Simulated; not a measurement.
**ZnNi: further runs on the relaxed cell**

This session takes ZnNi and sets out to see whether it has a gap, which orbitals make up the states near it and how charge is shared, repeat the electronic structure at other levels of theory and relax it again with other functionals.

Method: DFT PBE, scalar-relativistic, plane waves, PAW.

1 further run of the same task is left out (set aside as unsound or not needed).

### Step 1. The starting structure

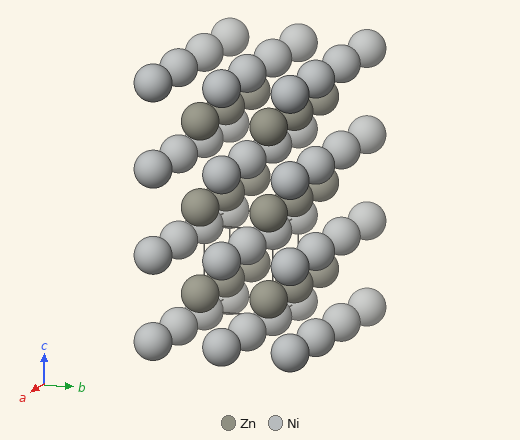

The starting structure, seen slightly off an axis (zinc grey, nickel light grey). 3×2×3 cells are drawn. Atoms on the faces are drawn again on the opposite ones.

Structure file:

```cif
data_structure
_symmetry_space_group_name_H-M 'P 1'
_symmetry_Int_Tables_number 1
_cell_length_a 2.7134
_cell_length_b 2.7134
_cell_length_c 3.2796
_cell_angle_alpha 90.000
_cell_angle_beta 90.000
_cell_angle_gamma 90.000
_cell_volume 24.15
loop_
_atom_site_label
_atom_site_type_symbol
_atom_site_fract_x
_atom_site_fract_y
_atom_site_fract_z
_atom_site_occupancy
Zn1 Zn 0.50000 0.50000 0.50000 1
Ni1 Ni 0.00000 0.00000 0.00000 1
```

This cell was relaxed beforehand with the same method: volume 12.07 Å³/atom, gap on the mesh none (metal).

### Step 2. Bands, states and charges

input.yaml reads:

```yaml
crystal:
  lattice:
    - [2.7134435372, 0.0, 0.0]
    - [0.0, 2.7134435372, 0.0]
    - [0.0, 0.0, 3.2795748022]
  atoms:
    - { symbol: Zn, position: [0.5, 0.5, 0.5] }
    - { symbol: Ni, position: [0.0, 0.0, 0.0] }
basis:
  ecutwfc: 420
kpoints:
  mp_grid: { grid: [16, 16, 14] }
  band_path:
    path:
      - [[0.0, 0.0, 0.0], [0.0, 0.5, 0.0], [0.5, 0.5, 0.0], [0.0, 0.0, 0.0], [0.0, 0.0, 0.5], [0.0, 0.5, 0.5], [0.5, 0.5, 0.5], [0.0, 0.0, 0.5]]
      - [[0.0, 0.5, 0.0], [0.0, 0.5, 0.5]]
      - [[0.5, 0.5, 0.0], [0.5, 0.5, 0.5]]
    npoints: 14
hamiltonian:
  xc: pbe
scf:
  occupations: { method: gaussian, width: 0.1 }
output:
  forces: true
  stress: true
  eigenvalues: true
  populations: true
  dos: { projected: true, de: 0.02, nscf_kmesh: { grid: [24, 24, 21] } }
  bader: true
```

Output:

```text
Warning: RAYON_NUM_THREADS=1 ignored (pool sized by the plan → 1); use --threads N
Engine: dft, aarch64-unknown-linux-gnu
Pseudopotentials: kind: paw
Pseudopotential: Zn, paw, valence charge 12, recommended cutoff 420 eV (normal), Zn.paw
Pseudopotential: Ni, paw, valence charge 18, recommended cutoff 420 eV (normal), Ni.paw
Functional definition: PBE
  parameter kappa = 0.804
  parameter beta = 0.06672455060314922
  exchange = pbe_x(kappa = kappa, mu = beta*pi^2/3)
  correlation = pbe_c(beta = beta)
Crystal: 2 atoms, lattice volume = 24.147 Å³
Basis set: ecut = 420 eV, 471 PW (Γ), exchange–correlation on 40×40×48 points (8 copies of the dense FFT grid, shifted against one another)
Bands: 19, of which v1, the nominal top of the filled ones, is band 15 counted from 1 (14 counted from 0)
Symmetry: 16 space group operations
Space group: P4/mmm (ITA 123), of the structure as read, at distance tolerance 2.9e-5 Å
k-points: 360 of 3584
Non-local potential: Zn, projectors of the file, l = 0: 2, l = 1: 2, l = 2: 3, l = 3: 1
Non-local potential: Ni, projectors of the file, l = 0: 3, l = 1: 2, l = 2: 3, l = 3: 1
PAW form: soft (Blöchl's): semilocal exchange-correlation on the pseudo side does not see the compensation charge
PAW one-centre angular grid: Zn, 590 points (default); XC on 64 Gauss nodes
PAW one-centre angular grid: Ni, 590 points (default); XC on 64 Gauss nodes
Initial density: superposition of atomic densities (neutral atoms: chi_scale 0, normalization atom), corrected by the library's trained network
Initial wavefunctions: pseudopotential atomic-orbital guess
Functional: x = pbe(κ = 0.804, μ = 0.2195149727645171), c = pbe(β = 0.06672455060314922)
SCF iter   1: F=—  HF=-9159.254935 eV  |F-HF|=—  |Δ(HF+E_count)|=         —  Δρ=3.49e-3  dr2=1.61e-3  ethr=1.77e-3  ⟨swp⟩=5.3  Hψ=29830  notcnv=0
preconditioner: auto → none  [metal: Δε(μ)=0.008 eV  Ē_g=11.254 eV  σ=0.100 eV  W_gap=0.05  n_scr=6 (ndim 8)  ℏωp=35.4 eV  f_vac=0.000  D(μ)=0.63/eV (n_scr^D=2)  sad-step TF]
SCF iter   2: F=—  HF=-9159.255422 eV  |F-HF|=—  |Δ(HF+E_count)|=   4.86e-4  Δρ=2.40e-3  dr2=9.67e-4  ethr=5.35e-6  ⟨swp⟩=2.1  Hψ=13727  notcnv=0
SCF iter   3: F=—  HF=-9159.255360 eV  |F-HF|=—  |Δ(HF+E_count)|=   6.17e-5  Δρ=8.24e-4  dr2=1.34e-4  ethr=3.22e-6  ⟨swp⟩=2.0  Hψ=7863  notcnv=0
SCF iter   4: F=—  HF=-9159.255338 eV  |F-HF|=—  |Δ(HF+E_count)|=   2.22e-5  Δρ=2.01e-4  dr2=4.86e-6  ethr=4.45e-7  ⟨swp⟩=2.0  Hψ=9319  notcnv=0
SCF iter   5: F=—  HF=-9159.255353 eV  |F-HF|=—  |Δ(HF+E_count)|=   1.55e-5  Δρ=4.30e-5  dr2=2.44e-7  ethr=1.62e-8  ⟨swp⟩=2.0  Hψ=9225  notcnv=0
SCF iter   6: F=-9159.255353 eV  HF=-9159.255353 eV  |F-HF|=2.58e-9  |Δ(HF+E_count)|=   5.29e-8  Δρ=5.37e-6  dr2=4.92e-9  ethr=3.33e-10  ⟨swp⟩=5.7  Hψ=30941  notcnv=0
SCF 1 converged in 6 iterations: F = -9159.255353 eV  dr2 = 4.92e-9
NSCF: frozen V_eff on 129 k-points
NSCF: frozen V_eff on 1001 k-points
SCF converged after 6 iterations
Free energy (F): -9159.255353 eV
Harris-Foulkes:  -9159.255353 eV  (|F-HF|=2.58e-9)
Internal energy: -9159.252205 eV  (E = F + TS)
E sigma→0 (E₀):  -9159.253779 eV
Entropy (-TS):   -0.003148 eV (-1.574 meV/atom)
Fermi energy:    14.998333 eV
--- Per-component energies (eV) ---
  E_band       = -233.949152
  E_kinetic    = 416.245131
  E_local      = -5141.216280  (includes V_loc(G=0)·N_el)
  E_nonlocal   = 1249.955040
  E_hartree    = 2163.855223
  E_xc         = -223.098682
  E_vxc        = -162.770085  (∫ρ·V_xc dr)
  E_paw        = -3458.180860  (= ΣΔE_a)
  E_vpaw       = -923.875587  (= ΣTr[D̂ρ^β])
  E_aug_tail   = 0.000215  (compensation charges beyond the density's cutoff)
  E_ewald      = -4166.811992
  E_smearing   = -0.003148  (= −TS)
  E_closure    = 0.000000  (closes the sum)
  Σ components = -9159.255353   (vs F -9159.255353, Δ=0.00e0)
--- Forces (eV/Å), atoms counted from 1 ---
  atom   1  Zn     0.00000000     0.00000000     0.00000000
  atom   2  Ni     0.00000000     0.00000000     0.00000000
  max |Σ_I F_I| component: 3.49e-29 eV/Å
--- Stress (GPa, compression-positive) ---
       -0.000058       0.000000       0.000000
        0.000000      -0.000058       0.000000
        0.000000       0.000000       0.005729
  P = ⅓ Tr σ = 0.0019 GPa (0.019 kbar)
--- Band table (eV; the first three rows and the last of 360) ---
  k-point 0: bands = ["-87.8357", "-48.2695", "-48.2152", "-48.2152", "4.9328", "7.3665", "7.4674", "8.2265", "8.2265", "8.4056", "12.7166", "12.8852", "14.1324", "14.1324", "14.3777", "18.1928", "24.0979", "24.6694", "24.6694"]
  k-point 1: bands = ["-87.8357", "-48.2697", "-48.2152", "-48.2152", "5.0062", "7.3726", "7.4811", "8.2259", "8.2259", "8.4070", "12.7105", "12.8533", "14.1092", "14.1092", "14.3758", "17.6786", "24.7615", "24.7853", "24.7853"]
  k-point 2: bands = ["-87.8356", "-48.2704", "-48.2152", "-48.2152", "5.2234", "7.3896", "7.5220", "8.2243", "8.2243", "8.4109", "12.6932", "12.7355", "14.0454", "14.0454", "14.3705", "16.5849", "25.1259", "25.1259", "26.3177"]
  k-point 359: bands = ["-87.8287", "-48.2657", "-48.2556", "-48.2556", "7.4125", "7.6735", "7.6735", "8.4788", "8.7134", "11.7766", "11.9975", "11.9975", "14.2396", "14.7841", "20.0908", "20.3777", "20.3777", "20.4090", "20.4090"]
--- Löwdin populations: 2 sites ---
  site symbol       q [e]
     0     Zn     11.1973
     1     Ni     18.1420
  spilling = 0.022023 (of n_electrons = 30.000000)
--- Bader charges: 2 sites ---
  site symbol  charge [e]  shift [e]
     0     Zn      0.2096     0.0019
     1     Ni     -0.2096     0.0019
  estimated error of the sums over rays = 4.4e-4 e
```

It took 37 s on 1 thread of an Arm CPU, shared host; peak memory 0.51 GiB.

By site:

```csv
atom,Löwdin electrons,Bader charge (e),Bader volume (Å³)
Zn1,11.20,+0.21,11.7
Ni2,18.14,-0.21,12.5
```

The Löwdin counts miss 0.66 of the 30 electrons, which the atomic orbitals do not span, so they are no charges.

From bands.tsv, the levels nearest the Fermi level at the path's corners, in eV from the Fermi level:

```
point  band 12  band 13  band 14  band 15  band 16  band 17  band 18  band 19
    Γ    -2.11    -0.87    -0.87    -0.62     3.19     9.10     9.67     9.67
    X    -2.21    -2.17    -1.34    -0.93     0.42    10.35    10.56    11.50
    M    -1.31    -1.31    -0.36    -0.36    -0.22     4.64     5.21    12.36
    Γ    -2.11    -0.87    -0.87    -0.62     3.19     9.10     9.67     9.67
    Z    -2.41    -1.30    -1.30    -0.95    -0.66    13.96    13.96    15.28
    R    -1.92    -1.38    -1.06    -0.90    -0.69     2.96     3.45    17.07
    A    -3.00    -0.76    -0.21     5.09     5.38     5.38     5.41     5.41
    Z    -2.41    -1.30    -1.30    -0.95    -0.66    13.96    13.96    15.28
    X    -2.21    -2.17    -1.34    -0.93     0.42    10.35    10.56    11.50
    R    -1.92    -1.38    -1.06    -0.90    -0.69     2.96     3.45    17.07
    M    -1.31    -1.31    -0.36    -0.36    -0.22     4.64     5.21    12.36
    A    -3.00    -0.76    -0.21     5.09     5.38     5.38     5.41     5.41
```

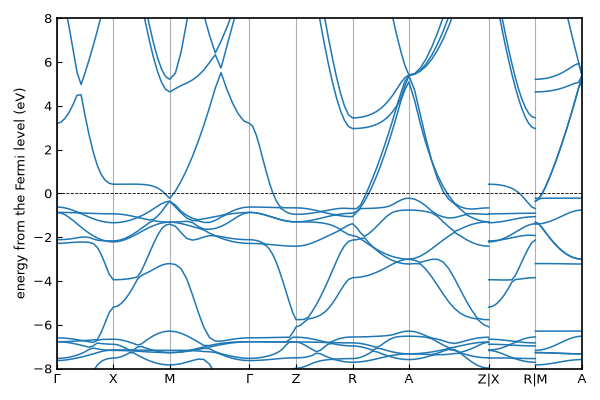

Bands along the path. Deeper bands lie below the window drawn.

States per cell in windows of 1 eV, from dos.tsv and pdos.tsv (zero at the Fermi level):

| from | to | total | Zn 4s | Zn 3d | Ni 4s | Ni 3d |
| --- | --- | --- | --- | --- | --- | --- |
| -8 | -7 | 5.88 | 0.21 | 5.34 | 0.19 | 0.12 |
| -7 | -6 | 4.46 | 0.12 | 4.19 | 0.08 | 0.06 |
| -6 | -5 | 0.47 | 0.19 | 0.10 | 0.12 | 0.05 |
| -5 | -4 | 0.53 | 0.18 | 0.06 | 0.12 | 0.14 |
| -4 | -3 | 0.80 | 0.18 | 0.06 | 0.13 | 0.38 |
| -3 | -2 | 2.77 | 0.06 | 0.07 | 0.15 | 2.24 |
| -2 | -1 | 4.34 | 0.03 | 0.07 | 0.04 | 4.02 |
| -1 | 0 | 2.37 | 0.07 | 0.03 | 0.09 | 2.07 |
| 0 | 1 | 0.78 | 0.07 | 0.01 | 0.13 | 0.39 |
| 1 | 2 | 0.55 | 0.07 | 0.01 | 0.09 | 0.16 |
| 2 | 3 | 0.37 | 0.04 | 0.00 | 0.05 | 0.06 |
| 3 | 4 | 0.54 | 0.13 | 0.00 | 0.10 | 0.08 |
| 4 | 5 | 0.60 | 0.11 | 0.00 | 0.12 | 0.06 |

The solved bands begin to run out at 5.4 eV, so nothing above is shown.

Below -8 eV lie 8 or so more states.

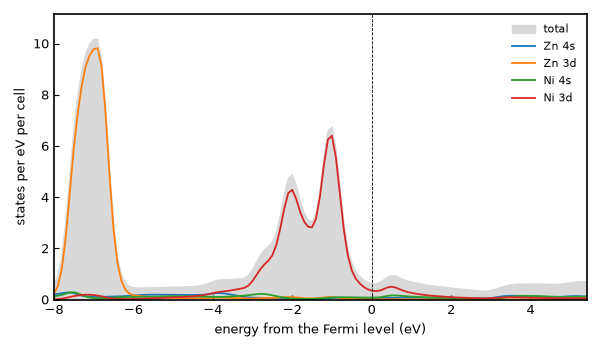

Total and projected density of states, smoothed over about 0.40 eV.

(Continued in part 2 of 4.)
